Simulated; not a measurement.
# V_C-Ga_C (+1) in a 128-atom cell of C (Fd-3m)

How does the lattice of C (Fd-3m) respond to V_C-Ga_C at charge +1, and which states lie at the filling edge? The model is a cell of 128 host atoms with 1 site emptied and Ga put on another atom's site.

Method: plane-wave PAW DFT, PBEsol; relaxation and single points of a defect supercell at fixed charge in a uniform background.

## Step 1: The structure

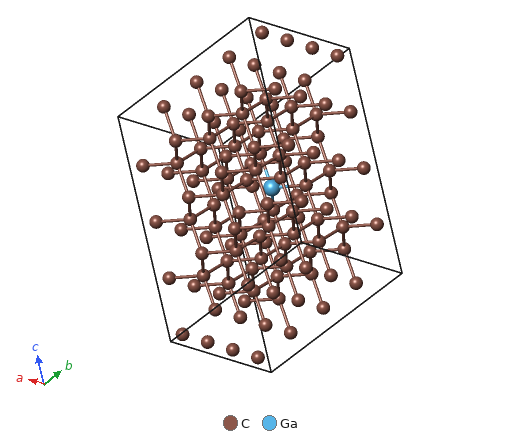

The cell as given, slightly off an axis (carbon brown, gallium blue). Bonds to atoms that aren't drawn are left out.

The cell holds 127 atoms: 126 C and 1 Ga. Its edges and angles: a = 10.052 Å, b = 10.052 Å, c = 10.052 Å, α = 60.0°, β = 60.0°, γ = 60.0°. It derives from C (space group Fd-3m). Nearest the centre at fractional (0.406, 0.531, 0.531): Ga54 at 0.77 Å, C53 at 1.94 Å, C55 at 1.94 Å, C85 at 1.94 Å, C84 at 1.94 Å, C78 at 1.94 Å, C61 at 1.94 Å, C56 at 2.63 Å. The cell carries charge +1.

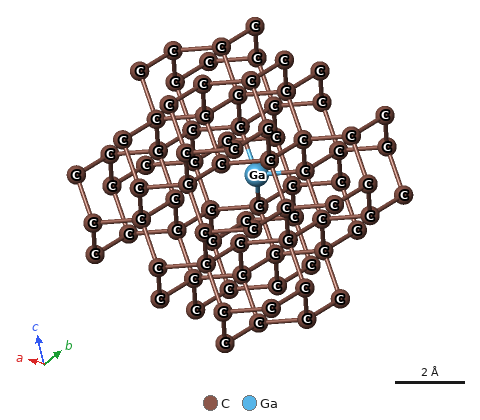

The atoms within 5 Å of the centre.

Known beforehand: the electronic dielectric constant, 5.87, and the static one, 5.87, from a response run on this crystal (DFPT, PBEsol) at that run's own cell.

The cell's shortest repeat is 10.1 Å.

## Step 2: Relaxing the atoms, PBEsol

Each atom starts 0.05 Å or so off its site in a random direction: a symmetric start keeps its symmetry, and would miss off-centre moves and Jahn–Teller distortions. Forces are taken at one point at (¼, ¼, ¼). The cell holds 1 electron fewer than the neutral one, with a uniform background that keeps it neutral on the whole.

The input, qp1.relax/input.yaml:

```yaml
crystal:
  lattice:
    - [0.0, 7.10752372, 7.10752372]
    - [7.10752372, 0.0, 7.10752372]
    - [7.10752372, 7.10752372, 0.0]
  atoms:
    - { symbol: C, position: [0.0, 0.0, 0.0] }
    - { symbol: C, position: [0.0625, 0.0625, 0.0625] }
[... 19 atom lines left out ...]
    - { symbol: C, position: [0.0625, 0.5625, 0.5625] }
    - { symbol: C, position: [0.0, 0.5, 0.75] }
    - { symbol: C, position: [0.0625, 0.5625, 0.8125] }
[... 4 atom lines left out ...]
    - { symbol: C, position: [0.0, 0.75, 0.5] }
    - { symbol: C, position: [0.0625, 0.8125, 0.5625] }
    - { symbol: C, position: [0.0, 0.75, 0.75] }
[... 3 atom lines left out ...]
    - { symbol: C, position: [0.25, 0.0, 0.25] }
[... 1 atom line left out ...]
    - { symbol: C, position: [0.25, 0.0, 0.5] }
[... 3 atom lines left out ...]
    - { symbol: C, position: [0.25, 0.25, 0.0] }
[... 3 atom lines left out ...]
    - { symbol: C, position: [0.25, 0.25, 0.5] }
    - { symbol: C, position: [0.3125, 0.3125, 0.5625] }
    - { symbol: C, position: [0.25, 0.25, 0.75] }
    - { symbol: C, position: [0.3125, 0.3125, 0.8125] }
    - { symbol: C, position: [0.25, 0.5, 0.0] }
[... 2 atom lines left out ...]
    - { symbol: C, position: [0.3125, 0.5625, 0.3125] }
    - { symbol: C, position: [0.25, 0.5, 0.5] }
    - { symbol: Ga, position: [0.3125, 0.5625, 0.5625] }
    - { symbol: C, position: [0.25, 0.5, 0.75] }
    - { symbol: C, position: [0.3125, 0.5625, 0.8125] }
[... 2 atom lines left out ...]
    - { symbol: C, position: [0.25, 0.75, 0.25] }
    - { symbol: C, position: [0.3125, 0.8125, 0.3125] }
    - { symbol: C, position: [0.25, 0.75, 0.5] }
    - { symbol: C, position: [0.3125, 0.8125, 0.5625] }
    - { symbol: C, position: [0.25, 0.75, 0.75] }
[... 12 atom lines left out ...]
    - { symbol: C, position: [0.5625, 0.3125, 0.3125] }
    - { symbol: C, position: [0.5, 0.25, 0.5] }
    - { symbol: C, position: [0.5625, 0.3125, 0.5625] }
    - { symbol: C, position: [0.5, 0.25, 0.75] }
    - { symbol: C, position: [0.5625, 0.3125, 0.8125] }
[... 2 atom lines left out ...]
    - { symbol: C, position: [0.5, 0.5, 0.25] }
    - { symbol: C, position: [0.5625, 0.5625, 0.3125] }
    - { symbol: C, position: [0.5625, 0.5625, 0.5625] }
    - { symbol: C, position: [0.5, 0.5, 0.75] }
    - { symbol: C, position: [0.5625, 0.5625, 0.8125] }
[... 1 atom line left out ...]
    - { symbol: C, position: [0.5625, 0.8125, 0.0625] }
    - { symbol: C, position: [0.5, 0.75, 0.25] }
    - { symbol: C, position: [0.5625, 0.8125, 0.3125] }
    - { symbol: C, position: [0.5, 0.75, 0.5] }
[... 13 atom lines left out ...]
    - { symbol: C, position: [0.75, 0.25, 0.25] }
    - { symbol: C, position: [0.8125, 0.3125, 0.3125] }
    - { symbol: C, position: [0.75, 0.25, 0.5] }
    - { symbol: C, position: [0.8125, 0.3125, 0.5625] }
[... 4 atom lines left out ...]
    - { symbol: C, position: [0.75, 0.5, 0.25] }
    - { symbol: C, position: [0.8125, 0.5625, 0.3125] }
    - { symbol: C, position: [0.75, 0.5, 0.5] }
[... 10 atom lines left out ...]
    - { symbol: C, position: [0.8125, 0.8125, 0.8125] }
  host:
    repeats: [4, 4, 4]
    atoms:
      - { symbol: C, position: [0.0, 0.0, 0.0] }
      - { symbol: C, position: [0.25, 0.25, 0.25] }
total_charge: 1
basis:
  ecutwfc: 420
  xc_grid: 2
hamiltonian:
  xc: pbesol
  pseudopotentials: { kind: paw, paw: { folder: soft_1 }, xc_functional: pbe }
kpoints:
  mp_grid: { grid: [1, 1, 1], shift: [0.25, 0.25, 0.25] }
scf:
  occupations: { method: fixed }
  max_iter: 80
output:
  forces: true
  charged_corrections:
    epsilon: 5.87
    static_epsilon: 5.87
    defect_position: [0.40625, 0.53125, 0.53125]
relax:
  f_tol: 0.02
  max_steps: 80
  random_displacement: { amplitude: 0.05, seed: 3667 }
checkpoint:
  write: "../qp1.relax.run"
  compress: false
  write_wavefunctions: true
  write_every: 100000
```

Command:

```bash
$ dft run input.yaml --threads 4 --pin off --max-ram 15073MiB --backend cpu --events-out ev --progress --plain --runs-dir out
```

Numbers of over 12 decimals in the logs are rounded to 6 here.

The log of the run:

```text
[... repeated set-up lines and file paths are left out, and long positions are rounded to six places ...]
Engine: dft, aarch64-unknown-linux-gnu
Pseudopotentials: kind: paw
Pseudopotential: C, paw, valence charge 4, recommended cutoff 420 eV (normal), soft_1/C.paw
Pseudopotential: Ga, paw, valence charge 13, recommended cutoff 420 eV (normal), soft_1/Ga.paw
Functional definition: PBEsol
  exchange = pbesol_x
  correlation = pbesol_c
Crystal: 127 atoms, lattice volume = 718.100 Å³
Basis set: ecut = 420 eV, 14163 PW (Γ), exchange–correlation on 144×144×144 points (8 copies of the dense FFT grid, shifted against one another)
Bands: 385, of which v1, the nominal top of the filled ones, is band 258 counted from 1 (257 counted from 0)
Symmetry: 1 space group operations
k-points: 1
Non-local potential: C, projectors of the file, l = 0: 2, l = 1: 2, l = 2: 1
Non-local potential: Ga, projectors of the file, l = 0: 2, l = 1: 2, l = 2: 3, l = 3: 1
PAW form: soft (Blöchl's): semilocal exchange-correlation on the pseudo side does not see the compensation charge
PAW frozen core: C, regenerated for the run's functional, and the local potential with it (the file was generated under x = pbe(κ = 0.804, μ = 0.219515), c = pbe(β = 0.066725))
PAW frozen core: Ga, regenerated for the run's functional, and the local potential with it (the file was generated under x = pbe(κ = 0.804, μ = 0.219515), c = pbe(β = 0.066725))
PAW one-centre angular grid: C, 110 points (default); XC on 64 Gauss nodes
PAW one-centre angular grid: Ga, 590 points (default); XC on 64 Gauss nodes
Initial density: superposition of atomic densities (chi_scale 0.1, normalization cell, long waves kept (reshape's long-wave potential 0.34 eV rms))
Initial wavefunctions: pseudopotential atomic-orbital guess
Functional: x = pbesol(κ = 0.804, μ = 0.123457), c = pbesol(β = 0.046)
SCF iter   1: F=—  HF=-34853.459151 eV  |F-HF|=—  |Δ(HF+E_count)|=         —  Δρ=1.44e-1  dr2=1.18e2  ethr=3.10e-3  ⟨swp⟩=5.0  Hψ=1300  notcnv=0  defer=125
preconditioner: auto → Resta (q_TF=auto, 2.582 Å⁻¹)  ε∞=4.3  [insulator: Δε(μ)=1.194 eV  Ē_g=17.297 eV  n_scr=180 (ndim 8)  ℏωp=31.5 eV  f_vac=0.000  ε∞_Penn≈4.3]
SCF iter   2: F=—  HF=-34822.230032 eV  |F-HF|=—  |Δ(HF+E_count)|=    3.12e1  Δρ=7.55e-2  dr2=3.07e1  ethr=3.10e-3  ⟨swp⟩=3.0  Hψ=656  notcnv=0  defer=125
SCF iter   3: F=—  HF=-34811.355698 eV  |F-HF|=—  |Δ(HF+E_count)|=    1.09e1  Δρ=1.78e-2  dr2=2.80e0  ethr=3.10e-3  ⟨swp⟩=3.0  Hψ=525  notcnv=0  defer=125
SCF iter   4: F=—  HF=-34810.656794 eV  |F-HF|=—  |Δ(HF+E_count)|=   6.99e-1  Δρ=7.26e-3  dr2=4.19e-1  ethr=5.43e-4  ⟨swp⟩=3.0  Hψ=644  notcnv=0  defer=125
SCF iter   5: F=—  HF=-34810.624641 eV  |F-HF|=—  |Δ(HF+E_count)|=   3.22e-2  Δρ=2.13e-3  dr2=2.27e-2  ethr=8.11e-5  ⟨swp⟩=3.0  Hψ=511  notcnv=0  defer=125
SCF iter   6: F=—  HF=-34810.634255 eV  |F-HF|=—  |Δ(HF+E_count)|=   9.61e-3  Δρ=7.76e-4  dr2=3.44e-3  ethr=4.40e-6  ⟨swp⟩=2.0  Hψ=512  notcnv=0  defer=125
SCF iter   7: F=—  HF=-34810.633836 eV  |F-HF|=—  |Δ(HF+E_count)|=   4.19e-4  Δρ=2.60e-4  dr2=4.12e-4  ethr=6.66e-7  ⟨swp⟩=2.0  Hψ=630  notcnv=0  defer=125
SCF iter   8: F=—  HF=-34810.633889 eV  |F-HF|=—  |Δ(HF+E_count)|=   5.30e-5  Δρ=7.32e-5  dr2=1.60e-5  ethr=7.99e-8  ⟨swp⟩=2.0  Hψ=507  notcnv=0  defer=125
SCF iter   9: F=-34810.633911 eV  HF=-34810.633913 eV  |F-HF|=1.37e-6  |Δ(HF+E_count)|=   2.41e-5  Δρ=2.43e-5  dr2=3.88e-6  ethr=1.94e-9  ⟨swp⟩=4.0  Hψ=923  notcnv=0
SCF 1 converged in 9 iterations: F = -34810.633911 eV  dr2 = 3.88e-6
  greatest PAW one-centre occupation: 0.998 electrons in one spin orbital (limit 2), on the Ga atom at site 53 (counted from 0), in its partial waves of l = 2
relax step   1: F+E_penalty+E_count = -34810.63391129 eV  Δ(F+E_penalty+E_count) = +0.000e0 eV  max|allowed force component| = 1.506e1 eV/Å  Δτ_max = 0.0000 Å  (9 SCF iters, dr2 threshold 1.00e-5 eV, accepted)
[... the SCF cycles and remarks between the steps are left out from here to the last step ...]
relax step   2: F+E_penalty+E_count = -34822.00817009 eV  Δ(F+E_penalty+E_count) = -1.137e1 eV  max|allowed force component| = 6.506e0 eV/Å  Δτ_max = 0.1504 Å  (6 SCF iters, dr2 threshold 1.00e-4 eV, accepted)
relax step   3: F+E_penalty+E_count = -34825.29607766 eV  Δ(F+E_penalty+E_count) = -3.288e0 eV  max|allowed force component| = 3.572e0 eV/Å  Δτ_max = 0.1640 Å  (6 SCF iters, dr2 threshold 1.00e-4 eV, accepted)
relax step   4: F+E_penalty+E_count = -34826.19897818 eV  Δ(F+E_penalty+E_count) = -9.029e-1 eV  max|allowed force component| = 2.567e0 eV/Å  Δτ_max = 0.2000 Å  (7 SCF iters, dr2 threshold 1.00e-4 eV, accepted)
relax step   5: F+E_penalty+E_count = -34826.81773992 eV  Δ(F+E_penalty+E_count) = -6.188e-1 eV  max|allowed force component| = 8.846e-1 eV/Å  Δτ_max = 0.1989 Å  (7 SCF iters, dr2 threshold 1.00e-4 eV, accepted)
relax step   6: F+E_penalty+E_count = -34826.91016549 eV  Δ(F+E_penalty+E_count) = -9.243e-2 eV  max|allowed force component| = 8.169e-2 eV/Å  Δτ_max = 0.1226 Å  (6 SCF iters, dr2 threshold 9.29e-5 eV, accepted)
relax step   7: F+E_penalty+E_count = -34826.91001078 eV  Δ(F+E_penalty+E_count) = +1.547e-4 eV  max|allowed force component| = 9.341e-2 eV/Å  Δτ_max = 0.0091 Å  (5 SCF iters, dr2 threshold 4.17e-7 eV, rejected (line search))
relax step   8: F+E_penalty+E_count = -34826.91018308 eV  Δ(F+E_penalty+E_count) = -1.758e-5 eV  max|allowed force component| = 8.196e-2 eV/Å  Δτ_max = 0.0000 Å  (6 SCF iters, accepted)
relax step   9: F+E_penalty+E_count = -34826.91001517 eV  Δ(F+E_penalty+E_count) = +1.679e-4 eV  max|allowed force component| = 9.351e-2 eV/Å  Δτ_max = 0.0091 Å  (5 SCF iters, dr2 threshold 4.20e-7 eV, rejected (line search))
SCF iter   1: F=—  HF=-34826.911776 eV  |F-HF|=—  |Δ(HF+E_count)|=         —  Δρ=2.97e-4  dr2=4.17e-4  ethr=8.45e-7  ⟨swp⟩=5.0  Hψ=728  notcnv=0  defer=125
SCF iter   2: F=—  HF=-34826.911655 eV  |F-HF|=—  |Δ(HF+E_count)|=   1.21e-4  Δρ=1.48e-4  dr2=9.35e-5  ethr=8.07e-8  ⟨swp⟩=3.0  Hψ=571  notcnv=0  defer=119
SCF iter   3: F=—  HF=-34826.910934 eV  |F-HF|=—  |Δ(HF+E_count)|=   7.21e-4  Δρ=3.27e-5  dr2=1.36e-5  ethr=1.81e-8  ⟨swp⟩=2.0  Hψ=510  notcnv=0  defer=119
SCF iter   4: F=—  HF=-34826.910932 eV  |F-HF|=—  |Δ(HF+E_count)|=   1.91e-6  Δρ=1.10e-5  dr2=1.21e-6  ethr=2.64e-9  ⟨swp⟩=2.0  Hψ=477  notcnv=0  defer=119
SCF iter   5: F=-34826.910932 eV  HF=-34826.910932 eV  |F-HF|=1.68e-8  |Δ(HF+E_count)|=   1.35e-7  Δρ=3.82e-6  dr2=5.66e-8  ethr=1.94e-11  ⟨swp⟩=3.0  Hψ=1097  notcnv=0
SCF 10 converged in 5 iterations: F = -34826.910932 eV  dr2 = 5.66e-8
relax step  10: F+E_penalty+E_count = -34826.91093222 eV  Δ(F+E_penalty+E_count) = -7.491e-4 eV  max|allowed force component| = 4.023e-3 eV/Å  Δτ_max = 0.0043 Å  (5 SCF iters, accepted)
NSCF: frozen V_eff on 1 k-points
the band table was solved once a step of the walk had ended and its energy, with any forces and stress, was formed, with the checks that follow a solve (1766 applications of the Hamiltonian). They found nothing against the state; [...]
SCF converged after 5 iterations
Free energy (F): -34826.910932 eV
Harris-Foulkes:  -34826.910932 eV  (|F-HF|=1.68e-8)
Internal energy: -34826.910932 eV  (E = F + TS)
E sigma→0 (E₀):  -34826.910932 eV
Fermi energy:    13.202594 eV
--- Per-component energies (eV) ---
  E_band       = 2276.241528
  E_kinetic    = 11447.047168
  E_local      = -8131.347949  (includes V_loc(G=0)·N_el)
  E_nonlocal   = 2803.426626
  E_hartree    = 2501.793778
  E_xc         = -6034.894027
  E_vxc        = -7454.407066  (∫ρ·V_xc dr)
  E_paw        = -14058.301846  (= ΣΔE_a)
  E_vpaw       = -1392.064879  (= ΣTr[D̂ρ^β])
  E_aug_tail   = 0.002320  (compensation charges beyond the density's cutoff)
  E_ewald      = -23358.158643
  E_core_change = 3.521640  (= ΣΔE_core)
  E_smearing   = -0.000000  (= −TS)
  E_closure    = -0.000000  (closes the sum)
  E_deformation_potential = 21.888000  (in the stress; not in F)
  Σ components = -34826.910932   (vs F -34826.910932, Δ=0.00e0)
--- Forces (eV/Å), atoms counted from 1 ---
  atom   1  C      0.00018394    -0.00039110    -0.00096030
  atom   2  C     -0.00053319     0.00146254     0.00180965
  [... 50 atoms left out ...]
  atom  53  C      0.00187458     0.00082272    -0.00044837
  atom  54  Ga     0.00383754     0.00228325     0.00069892
  atom  55  C     -0.00029486    -0.00038380     0.00016775
  [... 5 atoms left out ...]
  atom  61  C      0.00011424     0.00027737     0.00272704
  [... 16 atoms left out ...]
  atom  78  C      0.00276725     0.00038306    -0.00034088
  [... 5 atoms left out ...]
  atom  84  C      0.00250571    -0.00106717    -0.00066249
  atom  85  C     -0.00319881     0.00127126    -0.00023760
  atom  86  C     -0.00170005    -0.00299521    -0.00259015
  [... 3 atoms left out ...]
  atom  90  C     -0.00034664    -0.00020465    -0.00107904
  [... 1 atom left out ...]
  atom  92  C     -0.00109971    -0.00255837    -0.00275147
  [... 35 atoms left out ...]
  max |Σ_I F_I| component: 1.32e-4 eV/Å
--- Charged-cell corrections in eV (Makov–Payne, q = +1.000 e, ε = 5.870) ---
  F (periodic)     = -34826.910932  (uncorrected; the corrections below are reported, never added to it)
  E_corr1          = +0.395605  (monopole, q²α_M/2εL)
  F Makov-Payne    = -34826.515327  (F + E_corr1; no measured alignment; for a localised charge, not one spread in a band: unchecked)
  no potential alignment in this run, which stands beside a crystal: run the host's input off dft write-host-input, and read the two finished runs by dft place-levels (neither reads a slab, a wire or a sheet, whose cell leaves a vacuum)
--- Band table (eV) ---
  k-point 0: bands = ["-7.9776", "-7.1202", "-6.6026", "-6.5423", [... 377 left out ...] "24.3794", "24.3945", "24.4162", "24.5439"]
--- Relaxed structure (10 steps of the walk, 8 accepted, 0 SCFs on fresh bases) ---
  F+E_penalty+E_count = -34826.91093222 eV   max|allowed force component| = 4.023e-3 eV/Å
  atoms:
    - { symbol: C, position: [-0.000564, -0.000685, 0.000383] }
    - { symbol: C, position: [0.062091, 0.061745, 0.062816] }
    [... 50 atoms left out ...]
    - { symbol: C, position: [0.250125, 0.491614, 0.492676] }
    - { symbol: Ga, position: [0.405761, 0.530565, 0.531629] }
    - { symbol: C, position: [0.249215, 0.491601, 0.765914] }
    [... 5 atoms left out ...]
    - { symbol: C, position: [0.249212, 0.764831, 0.492677] }
    [... 16 atoms left out ...]
    - { symbol: C, position: [0.562298, 0.296305, 0.570614] }
    [... 5 atoms left out ...]
    - { symbol: C, position: [0.562304, 0.569545, 0.297376] }
    - { symbol: C, position: [0.561371, 0.569548, 0.570613] }
    - { symbol: C, position: [0.498767, 0.499685, 0.753987] }
    [... 3 atoms left out ...]
    - { symbol: C, position: [0.499108, 0.753016, 0.246789] }
    [... 1 atom left out ...]
    - { symbol: C, position: [0.498765, 0.752916, 0.500756] }
    [... 35 atoms left out ...]
```

The job ended after 2.2 min (4 threads of Arm Neoverse V2, shared host; peak memory 1.9 GiB).

Relaxation path:

```csv
step,energy less that of the first step (eV),largest force component (eV/Å)
1,0.0000,15.0638
2,-11.3743,6.5061
3,-14.6622,3.5722
4,-15.5651,2.5668
5,-16.1838,0.8846
6,-16.2763,0.0817
7,-16.2761,0.0934
8,-16.2763,0.0820
9,-16.2761,0.0935
10,-16.2770,0.0040
```

Relaxation steps 7, 9 were tried and not accepted.

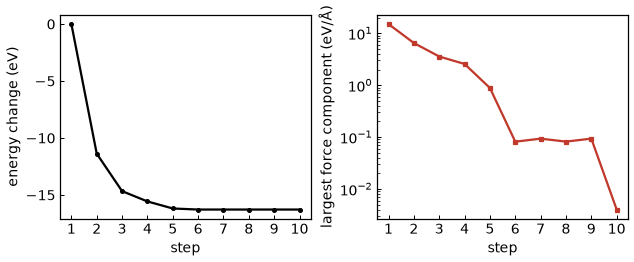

Energy and largest force along the relaxation.

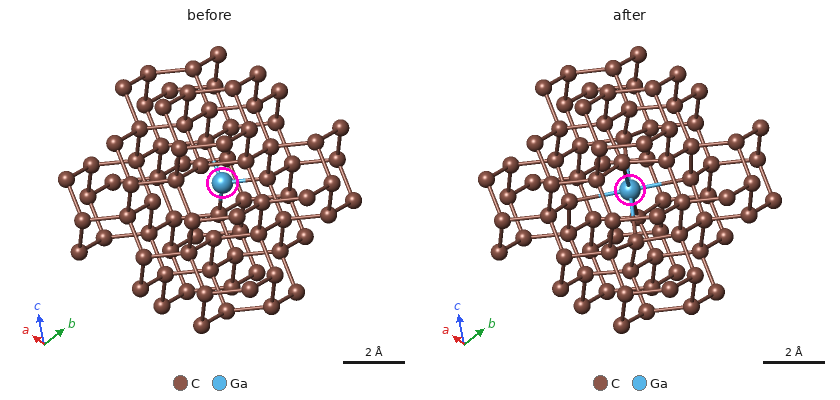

Before and after: the atoms that start within 5 Å of the centre. Ga54, which moves most, is ringed if it is among them.

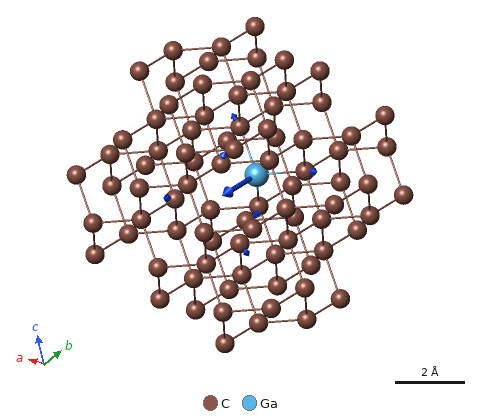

Displacements in the relaxation from the typed sites near the centre, exaggerated, the mean shift taken out; the longest in the cell stands for 0.76 Å.

The atoms that moved most (Å, from the sites as typed, ahead of the random displacement, the mean shift of all atoms taken out):

```csv
atom,dx,dy,dz,length
Ga54,-0.441,0.441,0.441,0.763
C55,0.059,0.105,-0.060,0.135
C61,0.059,-0.060,0.105,0.134
C78,-0.052,0.053,-0.112,0.134
C84,-0.052,-0.112,0.053,0.134
C85,0.113,0.047,0.047,0.131
C53,-0.106,-0.054,-0.054,0.131
C108,0.029,-0.027,-0.018,0.044
```

The largest force component ends at 0.0040 eV/Å, within the tolerance of 0.02 eV/Å. The energy fell by 16.28 eV, counted from the randomly displaced start.

The atoms nearest to the centre after the run:

```csv
atom,distance (Å)
Ga54,0.009
C85,2.026
C84,2.036
C61,2.037
C53,2.040
C78,2.043
C55,2.044
C92,2.651
C90,2.656
C86,2.656
C62,2.656
C60,2.658
C56,2.661
C52,2.662
C83,2.663
C79,2.666
```

[end of part 1 of 2]

[Logs are printed without paths, hosts, clocks, repeated set-up lines and the standing remarks that a program may print on its own settings, such as how far it seeks lower states.]

[Hosts, paths, dates, database ids (printed as entryN), source tags and the programs' standing remarks are cut or masked in the printed files.]

[A defect's name tells the site on which it was built; relaxed atoms can leave that site.]

[For some hosts the program warned that the k-mesh of the response run may be too coarse for force constants and the static dielectric constant; such warnings are not shown here.]
